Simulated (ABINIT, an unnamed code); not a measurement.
**CaC2 (C2/c): one start, several treatments of the self-energy**

Wanted: the gap of CaC2 (C2/c) under several approximations, with cost.

Method: PBEsol and many-body steps on it, plane waves, in ABINIT 10.8.3.

## (1) Starting point

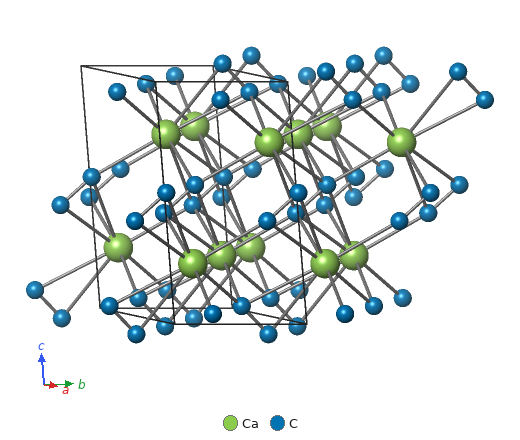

The starting structure, seen slightly off an axis (calcium green, carbon blue). 1×2×1 cells are drawn. This picture shows the conventional cell, with its axes. Some periodic images of atoms are drawn too.

Coordinates:

```cif
data_structure
_symmetry_space_group_name_H-M 'C2/c'
_symmetry_Int_Tables_number 15
_cell_length_a 6.5957
_cell_length_b 4.1626
_cell_length_c 7.3841
_cell_angle_alpha 90.000
_cell_angle_beta 107.317
_cell_angle_gamma 90.000
_cell_volume 193.54
loop_
_atom_site_label
_atom_site_type_symbol
_atom_site_symmetry_multiplicity
_atom_site_Wyckoff_symbol
_atom_site_fract_x
_atom_site_fract_y
_atom_site_fract_z
_atom_site_occupancy
Ca1 Ca 4 e 0.00000 0.82548 0.75000 1
C1 C 8 f 0.78019 0.35948 0.56012 1
```

The cell and positions are those that the Materials Project relaxed with its own functionals (PBE, PBE+U or r2SCAN), kept fixed.

## (2) Empty states on the mesh, 4×4×2 mesh, 336 bands

This step: ABINIT 10.8.3; DFT, PBEsol, plane waves, norm-conserving pseudopotentials.

The sums over transitions need many empty states on a uniform mesh; this step solves for them.

Contents of run.abi:

```
acell 3*1.0 Angstrom
rprim 
  3.297827767800 -2.081286146600 0.000000000000
  3.297827767800 2.081286146600 0.000000000000
  -2.197991370000 0.000000000000 7.049379776000
ntypat 2
znucl 20 6
natom 6
typat 1 1 2 2 2 2
xred 
  0.174515950000 0.825484050000 0.750000000000
  0.825484050000 0.174515950000 0.250000000000
  0.420705100000 0.139672800000 0.560116910000
  0.860327200000 0.579294900000 0.939883090000
  0.139672800000 0.420705100000 0.060116910000
  0.579294900000 0.860327200000 0.439883090000
pp_dirpath "pseudos"
pseudos "Ca.upf, C.upf"
ecut 37
ngkpt 4 4 2
nshiftk 1
shiftk 0 0 0
kptopt 1
chksymbreak 0
iscf -2
irdden 1
istwfk *1
nband 336
nbdbuf 30
tolwfr 1e-09
nstep 60
prtvol 0
indata_prefix "in"
outdata_prefix "out"
tmpdata_prefix "tmp"
```

The run is started by

```sh
OMP_NUM_THREADS=1 mpirun -n 8 abinit run.abi > log
```

Numbers of over 12 decimals in the logs are rounded to 6 here.

The log of the run:

```text
.Version 10.8.3 of ABINIT. v10.8.2 released Aug 2026.

 Symmetries : space group C2/c (# 15); Bravais mC (1-face-center monocl.)
[... echo of the input left out ...]
== DATASET  1 ==================================================================
-   mpi_nproc: 8, omp_nthreads: 1 (-1 if OMP is not activated)

--- !DatasetInfo
iteration_state: {dtset: 1, }
dimensions: {natom: 6, nkpt: 14, mband: 336, nsppol: 1, nspinor: 1, nspden: 1, mpw: 7050, }
cutoff_energies: {ecut:  37.0, pawecutdg:  -1.0, }
[...]
4.28083    4.28469    4.29369    4.29965    4.33664    4.33834    4.35297    4.35911
   4.37477    4.39440    4.39649    4.40541    4.42869    4.44793    4.46456    4.47558
 prteigrs : prtvol=0 or 1, do not print more k-points.

== END DATASET(S) ==============================================================
================================================================================

 -outvars: echo values of variables after computation  --------
            nband         336
             nkpt          14
          spgroup          15
 [... the other variables as echoed above ...]

 Calculation completed.
```

It took 3.6 min on 8 MPI ranks of Intel Xeon 6975P-C (Granite Rapids), shared host; peak memory 1.2 GiB.

Numbers from this step:

```
gap                                                           : 1.892 eV
k of the valence top                                          : -0.25, 0.25, 0
k of the conduction bottom                                    : 0.5, 0.5, 0
least direct gap                                              : 2.592 eV
k points computed                                             : 14
lowest point of the top converged band, above the valence top : 108.7008 eV
```

On this mesh the gap is 1.892 eV.

The density comes from a self-consistent run that is not shown.

## (3) Screening, 4×4×2 mesh, 135 bands, screening to 141.5 eV

The RPA dielectric matrix is built and inverted for each q.

This step: RPA screening on PBEsol, plane waves, norm-conserving pseudopotentials.

Edit run.abi of step 2 so:

```diff
@@ -24,10 +24,11 @@
 chksymbreak 0
-iscf -2
-irdden 1
 istwfk *1
-nband 336
-nbdbuf 30
-tolwfr 1e-09
-nstep 60
-prtvol 0
+occopt 1
+irdwfk 1
+optdriver 3
+nband 135
+ecuteps 5.2
+inclvkb 2
+awtr 1
+symchi 1
 indata_prefix "in"
```

The log of the run:

```text
.Version 10.8.3 of ABINIT. v10.8.2 released Aug 2026.

 Symmetries : space group C2/c (# 15); Bravais mC (1-face-center monocl.)
[... echo of the input left out ...]
== DATASET  1 ==================================================================
-   mpi_nproc: 8, omp_nthreads: 1 (-1 if OMP is not activated)

--- !DatasetInfo
iteration_state: {dtset: 1, }
dimensions: {natom: 6, nkpt: 14, mband: 135, nsppol: 1, nspinor: 1, nspden: 1, mpw: 7050, }
cutoff_energies: {ecut:  37.0, pawecutdg:  -1.0, }
electrons: {nelect:   3.60000000E+01, charge:   0.00000000E+00, occopt:   1.00000000E+00, tsmear:   1.00000000E-02, }

 SCREENING: Calculation of the susceptibility and dielectric matrices

 Based on a program developped by R.W. Godby, V. Olevano, G. Onida, and L. Reining.
 Incorporated in ABINIT by V. Olevano, G.-M. Rignanese, and M. Torrent.
.Using double precision arithmetic ; gwpc =  8

[... cell and pseudopotentials left out ...]
--------------------------------------------------------------------------------

 ==== K-mesh for the wavefunctions ====
 Number of points in the irreducible wedge :    14
[... list of points left out ...]
 Together with  4 symmetry operations and time-reversal symmetry
 yields    32 points in the full Brillouin Zone.

 ==== Q-mesh for the screening function ====
 Number of points in the irreducible wedge :    14
[... list of points left out ...]
 Together with  4 symmetry operations and time-reversal symmetry
 yields    32 points in the full Brillouin Zone.

 setmesh: FFT mesh size selected  =    27x   27x   54
          total number of points  =        39366

 vcoul_init : cutoff-mode = AUXILIARY_FUNCTION
 q-points for optical limit:   1
     1)      0.000010    0.000020    0.000030

- screening: taking advantage of time-reversal symmetry
- Maximum band index for partially occupied states nbvw = 18
- Remaining bands to be divided among processors   nbcw = 117
- Number of bands treated by each node ~14

 Number of electrons calculated from density =   36.0000; Expected =   36.0000
 average of density, n =  0.055127
 r_s =    1.6300
 omega_plasma =   22.6484 [eV]

 calculating chi0 at frequencies [eV] :
  1    0.000000E+00    0.000000E+00
  2    0.000000E+00    2.264844E+01

--------------------------------------------------------------------------------
  q-point number  1        q = ( 0.000000, 0.000000, 0.000000) [r.l.u.]
--------------------------------------------------------------------------------
[... chi0 elements left out ...]
 For q-point:  0.000010 0.000020 0.000030
  dielectric constant =   3.8358
  dielectric constant without local fields =   4.6478

  Average fulfillment of the sum rule on Im[epsilon] for q-point    1 :     68.03  [%]
[... wings left out ...]
  q-point number  2        q = ( 0.250000, 0.000000, 0.000000) [r.l.u.]
--------------------------------------------------------------------------------
[... chi0 elements left out ...]
  Average fulfillment of the sum rule on Im[epsilon] for q-point    2 :     73.53  [%]

 [... 12 further q-points ...]
```

It took 73 s on 8 MPI ranks; peak memory 3.4 GiB.

Numbers from this step:

* ε∞ with local fields, on this mesh, along the program's q direction: 3.836
* the same without local fields: 4.648
* plasma frequency: 22.65 eV
* plane waves in the screening matrix: 363

Local fields lower ε∞ by 17 %. On a Γ-centred mesh this coarse the value itself is usually too large, while a short band sum pulls it down.

## (4) G0W0, Godby-Needs plasmon pole

The self-energy is evaluated for the states that the input lists, and the levels follow from it, in one-shot runs by the linearised quasiparticle equation.

This step: G0W0 on PBEsol, plane waves, norm-conserving pseudopotentials.

Edit run.abi of step 3 so:

```diff
@@ -27,8 +27,19 @@
 irdwfk 1
-optdriver 3
+optdriver 4
 nband 135
+gwcalctyp 0
+ecutsigx 37
+symsigma 1
+nkptgw 3
+kptgw 
+  -0.2500000000 0.2500000000 0.0000000000
+  0.5000000000 0.5000000000 0.0000000000
+  0.0000000000 0.0000000000 0.0000000000
+bdgw 
+  17 20
+  17 20
+  17 20
 ecuteps 5.2
-inclvkb 2
-awtr 1
-symchi 1
+irdscr 1
+ppmodel 1
 indata_prefix "in"
```

The log of the run:

```text
.Version 10.8.3 of ABINIT. v10.8.2 released Aug 2026.

 Symmetries : space group C2/c (# 15); Bravais mC (1-face-center monocl.)
[... echo of the input left out ...]
== DATASET  1 ==================================================================
-   mpi_nproc: 8, omp_nthreads: 1 (-1 if OMP is not activated)

--- !DatasetInfo
iteration_state: {dtset: 1, }
dimensions: {natom: 6, nkpt: 14, mband: 135, nsppol: 1, nspinor: 1, nspden: 1, mpw: 7050, }
cutoff_energies: {ecut:  37.0, pawecutdg:  -1.0, }
electrons: {nelect:   3.60000000E+01, charge:   0.00000000E+00, occopt:   1.00000000E+00, tsmear:   1.00000000E-02, }

 SIGMA: Calculation of the GW corrections

 Based on a program developped by R.W. Godby, V. Olevano, G. Onida, and L. Reining.
 Incorporated in ABINIT by V. Olevano, G.-M. Rignanese, and M. Torrent.
.Using double precision arithmetic ; gwpc =  8

[... cell and pseudopotentials left out ...]
--------------------------------------------------------------------------------

 ==== K-mesh for the wavefunctions ====
 Number of points in the irreducible wedge :    14
[... list of points left out ...]
 Together with  4 symmetry operations and time-reversal symmetry
 yields    32 points in the full Brillouin Zone.

 ==== Q-mesh for screening function ====
 Number of points in the irreducible wedge :    14
[... list of points left out ...]
 Together with  4 symmetry operations and time-reversal symmetry
 yields    32 points in the full Brillouin Zone.

 vcoul_init : cutoff-mode = AUXILIARY_FUNCTION
 q-points for optical limit:   1
     1)      0.000010    0.000020    0.000030
 setmesh: FFT mesh size selected  =    45x   45x   80
          total number of points  =       162000

 Number of electrons calculated from density =   36.0000; Expected =   36.0000
 average of density, n =  0.055127
 r_s =    1.6300
 omega_plasma =   22.6484 [eV]

 === KS Band Gaps ===
  >>>> For spin  1
   Minimum direct gap =   2.5918 [eV], located at k-point      :   0.5000  0.5000  0.0000
   Fundamental gap    =   1.8920 [eV], Top of valence bands at :  -0.2500  0.2500  0.0000
                                       Bottom of conduction at :   0.5000  0.5000  0.0000
 SIGMA fundamental parameters:
 PLASMON POLE MODEL  1
 number of plane-waves for SigmaX                 7007
 number of plane-waves for SigmaC and W            363
 number of plane-waves for wavefunctions          7007
 number of bands                                   135
 number of independent spin polarizations            1
 number of spinorial components                      1
 number of k-points in IBZ                          14
 number of q-points in IBZ                          14
 number of symmetry operations                       4
 number of k-points in BZ                           32
 number of q-points in BZ                           32
 number of frequencies for dSigma/dE                 9
 frequency step for dSigma/dE [eV]                0.25
 number of omega for Sigma on real axis              0
 max omega for Sigma on real axis  [eV]           0.00
 zcut for avoiding poles [eV]                     0.10

 EPSILON^-1 parameters (SCR file):
 dimension of the eps^-1 matrix on file            363
 dimension of the eps^-1 matrix used               363
 number of plane-waves for wavefunctions          7007
 number of bands                                   135
 number of q-points in IBZ                          14
 number of frequencies                               2
 number of real frequencies                          1
 number of imag frequencies                          1

 matrix elements of self-energy operator (all in [eV])

 Perturbative Calculation

--- !SelfEnergy_ee
iteration_state: {dtset: 1, }
kpoint     : [  -0.250,    0.250,    0.000, ]
spin       : 1
KS_gap     :    4.182
QP_gap     :    6.362
Delta_QP_KS:    2.180
data: !SigmaeeData |
     Band     E0 <VxcDFT>   SigX SigC(E0)      Z dSigC/dE  Sig(E)    E-E0       E
       17   2.215 -14.219 -18.194   3.028   0.777  -0.287 -14.956  -0.737   1.478
       18   2.598 -14.613 -18.591   3.111   0.777  -0.287 -15.287  -0.674   1.924
       19   6.780 -12.227  -6.836  -3.527   0.808  -0.238 -10.721   1.506   8.285
       20   7.168 -12.344  -6.782  -3.682   0.807  -0.240 -10.827   1.517   8.685

--- !SelfEnergy_ee
iteration_state: {dtset: 1, }
kpoint     : [   0.500,    0.500,    0.000, ]
spin       : 1
KS_gap     :    2.592
QP_gap     :    4.640
Delta_QP_KS:    2.048
data: !SigmaeeData |
     Band     E0 <VxcDFT>   SigX SigC(E0)      Z dSigC/dE  Sig(E)    E-E0       E
       17   1.801 -14.042 -18.383   3.325   0.774  -0.292 -14.828  -0.787   1.014
       18   1.898 -13.829 -18.124   3.230   0.776  -0.288 -14.656  -0.827   1.071
[...]
--- !SelfEnergy_ee
iteration_state: {dtset: 1, }
kpoint     : [   0.000,    0.000,    0.000, ]
spin       : 1
KS_gap     :    3.505
QP_gap     :    5.729
Delta_QP_KS:    2.224
data: !SigmaeeData |
     Band     E0 <VxcDFT>   SigX SigC(E0)      Z dSigC/dE  Sig(E)    E-E0       E
[...]
18   2.194 -13.944 -16.710   1.842   0.783  -0.277 -14.667  -0.723   1.471
       19   5.699 -11.718  -6.543  -3.336   0.816  -0.226 -10.218   1.500   7.199
       20   6.553 -12.815  -7.266  -3.446   0.810  -0.235 -11.111   1.704   8.256

== END DATASET(S) ==============================================================
================================================================================

 -outvars: echo values of variables after computation  --------
           etotal      0.0000000000E+00
            nband         135
             nkpt          14
          spgroup          15
 [... the other variables as echoed above ...]

 Calculation completed.
```

Elapsed: 18 s, on 8 MPI ranks; peak memory 3 GiB.

This step gave:

| Property | Result |
| --- | --- |
| G0W0 gap on the points computed | 3.787 eV |
| starting gap on the mesh | 1.892 eV |
| k of the valence top | -0.25, 0.25, 0 |
| k of the conduction bottom | 0.5, 0.5, 0 |
| Z at the valence top | 0.777 |
| Z at the conduction bottom | 0.822 |
| least direct G0W0 gap on the computed points | 4.640 eV |

The gap on the mesh goes from 1.89 eV to 3.79 eV, a correction of +1.89 eV.

## (5) G0W0, Engel-Farid plasmon pole

Edit run.abi of step 4 so:

```diff
@@ -43,3 +43,3 @@
 irdscr 1
-ppmodel 1
+ppmodel 4
 indata_prefix "in"
```

The log of the run:

```text
.Version 10.8.3 of ABINIT. v10.8.2 released Aug 2026.

 Symmetries : space group C2/c (# 15); Bravais mC (1-face-center monocl.)
[... echo of the input left out ...]
== DATASET  1 ==================================================================
-   mpi_nproc: 8, omp_nthreads: 1 (-1 if OMP is not activated)

--- !DatasetInfo
iteration_state: {dtset: 1, }
dimensions: {natom: 6, nkpt: 14, mband: 135, nsppol: 1, nspinor: 1, nspden: 1, mpw: 7050, }
cutoff_energies: {ecut:  37.0, pawecutdg:  -1.0, }
electrons: {nelect:   3.60000000E+01, charge:   0.00000000E+00, occopt:   1.00000000E+00, tsmear:   1.00000000E-02, }

 SIGMA: Calculation of the GW corrections

 Based on a program developped by R.W. Godby, V. Olevano, G. Onida, and L. Reining.
 Incorporated in ABINIT by V. Olevano, G.-M. Rignanese, and M. Torrent.
.Using double precision arithmetic ; gwpc =  8

[... cell and pseudopotentials left out ...]
--------------------------------------------------------------------------------

 ==== K-mesh for the wavefunctions ====
 Number of points in the irreducible wedge :    14
[... list of points left out ...]
 Together with  4 symmetry operations and time-reversal symmetry
 yields    32 points in the full Brillouin Zone.

 ==== Q-mesh for screening function ====
 Number of points in the irreducible wedge :    14
[... list of points left out ...]
 Together with  4 symmetry operations and time-reversal symmetry
 yields    32 points in the full Brillouin Zone.

 vcoul_init : cutoff-mode = AUXILIARY_FUNCTION
 q-points for optical limit:   1
     1)      0.000010    0.000020    0.000030
 setmesh: FFT mesh size selected  =    45x   45x   80
          total number of points  =       162000

 Number of electrons calculated from density =   36.0000; Expected =   36.0000
[...]
number of plane-waves for wavefunctions          7007
 number of bands                                   135
 number of q-points in IBZ                          14
 number of frequencies                               2
 number of real frequencies                          1
 number of imag frequencies                          1

 matrix elements of self-energy operator (all in [eV])

 Perturbative Calculation

--- !SelfEnergy_ee
iteration_state: {dtset: 1, }
kpoint     : [  -0.250,    0.250,    0.000, ]
spin       : 1
KS_gap     :    4.182
QP_gap     :    6.459
Delta_QP_KS:    2.278
data: !SigmaeeData |
     Band     E0 <VxcDFT>   SigX SigC(E0)      Z dSigC/dE  Sig(E)    E-E0       E
       17   2.215 -14.219 -18.194   2.838   0.795  -0.258 -15.123  -0.904   1.311
       18   2.598 -14.613 -18.591   2.932   0.795  -0.258 -15.444  -0.832   1.766
       19   6.780 -12.227  -6.836  -3.632   0.822  -0.216 -10.781   1.446   8.226
[...]
--- !SelfEnergy_ee
iteration_state: {dtset: 1, }
kpoint     : [   0.500,    0.500,    0.000, ]
spin       : 1
KS_gap     :    2.592
QP_gap     :    4.721
Delta_QP_KS:    2.129
data: !SigmaeeData |
     Band     E0 <VxcDFT>   SigX SigC(E0)      Z dSigC/dE  Sig(E)    E-E0       E
[...]
--- !SelfEnergy_ee
iteration_state: {dtset: 1, }
kpoint     : [   0.000,    0.000,    0.000, ]
spin       : 1
KS_gap     :    3.505
QP_gap     :    5.848
Delta_QP_KS:    2.343
data: !SigmaeeData |
     Band     E0 <VxcDFT>   SigX SigC(E0)      Z dSigC/dE  Sig(E)    E-E0       E
[...]
19   5.699 -11.718  -6.543  -3.450   0.829  -0.206 -10.288   1.430   7.129
       20   6.553 -12.815  -7.266  -3.535   0.823  -0.214 -11.156   1.659   8.211

== END DATASET(S) ==============================================================
================================================================================

 -outvars: echo values of variables after computation  --------
           etotal      0.0000000000E+00
            nband         135
             nkpt          14
          spgroup          15
 [... the other variables as echoed above ...]

 Calculation completed.
```

Wall time 12 s (8 MPI ranks); peak memory 2.6 GiB; 91 s of CPU time.

Numbers from this step:

| Property | Result |
| --- | --- |
| G0W0 gap on the points computed | 3.851 eV |
| starting gap on the mesh | 1.892 eV |
| k of the valence top | -0.25, 0.25, 0 |
| k of the conduction bottom | 0.5, 0.5, 0 |
| Z at the valence top | 0.795 |
| Z at the conduction bottom | 0.836 |
| least direct G0W0 gap on the computed points | 4.721 eV |

Against G0W0 in ABINIT (4×4×2 mesh, 135 bands, screening to 141.5 eV, Godby-Needs plasmon pole), the gap moves by +0.064 eV.

## (6) G0W0, von der Linden-Horsch plasmon pole

Edit run.abi of step 5 so:

```diff
@@ -43,3 +43,3 @@
 irdscr 1
-ppmodel 4
+ppmodel 3
 indata_prefix "in"
```

The log of the run:

```text
.Version 10.8.3 of ABINIT. v10.8.2 released Aug 2026.

 Symmetries : space group C2/c (# 15); Bravais mC (1-face-center monocl.)
[... echo of the input left out ...]
== DATASET  1 ==================================================================
-   mpi_nproc: 8, omp_nthreads: 1 (-1 if OMP is not activated)

--- !DatasetInfo
iteration_state: {dtset: 1, }
dimensions: {natom: 6, nkpt: 14, mband: 135, nsppol: 1, nspinor: 1, nspden: 1, mpw: 7050, }
cutoff_energies: {ecut:  37.0, pawecutdg:  -1.0, }
[...]
Band     E0 <VxcDFT>   SigX SigC(E0)      Z dSigC/dE  Sig(E)    E-E0       E
[...]
19   5.699 -11.718  -6.543  -3.674   0.875  -0.143 -10.405   1.313   7.012
       20   6.553 -12.815  -7.266  -3.729   0.870  -0.149 -11.231   1.585   8.137

== END DATASET(S) ==============================================================
================================================================================

 -outvars: echo values of variables after computation  --------
           etotal      0.0000000000E+00
            nband         135
             nkpt          14
          spgroup          15
 [... the other variables as echoed above ...]

 Calculation completed.
```

Run time: 12 s. Hardware: 8 MPI ranks; peak memory 2.6 GiB.

Numbers from this step:

```
G0W0 gap on the points computed              : 3.87 eV
starting gap on the mesh                     : 1.892 eV
k of the valence top                         : -0.25, 0.25, 0
k of the conduction bottom                   : 0.5, 0.5, 0
least direct G0W0 gap on the computed points : 4.785 eV
```

Against G0W0 in ABINIT (4×4×2 mesh, 135 bands, screening to 141.5 eV, Godby-Needs plasmon pole), the gap moves by +0.083 eV.

(Part 1 of 2 ends here.)

[Paths, hosts, dates, memory and timing lines, banners, echoed tables and standing remarks are left out of the program output.]

[Logs are printed without paths, hosts, clocks, repeated set-up lines and the standing remarks that a program may print on its own settings, such as how far it seeks lower states.]

[Runs of the session that timed out or met a known fault of the program may be left out.]

[Hosts, paths, dates, database ids (printed as entryN), source tags and the programs' standing remarks are cut or masked in the printed files.]

[G0W0 gaps are taken among the corrected bands and points alone; a level outside them can change the order at an edge.]

[Where the unnamed code stands beside ABINIT at settings called matched, ABINIT's density can come from a denser mesh and the files from another edition; pairs whose starting gaps differed by over 0.03 eV were left out, so agreement reads better than it is.]
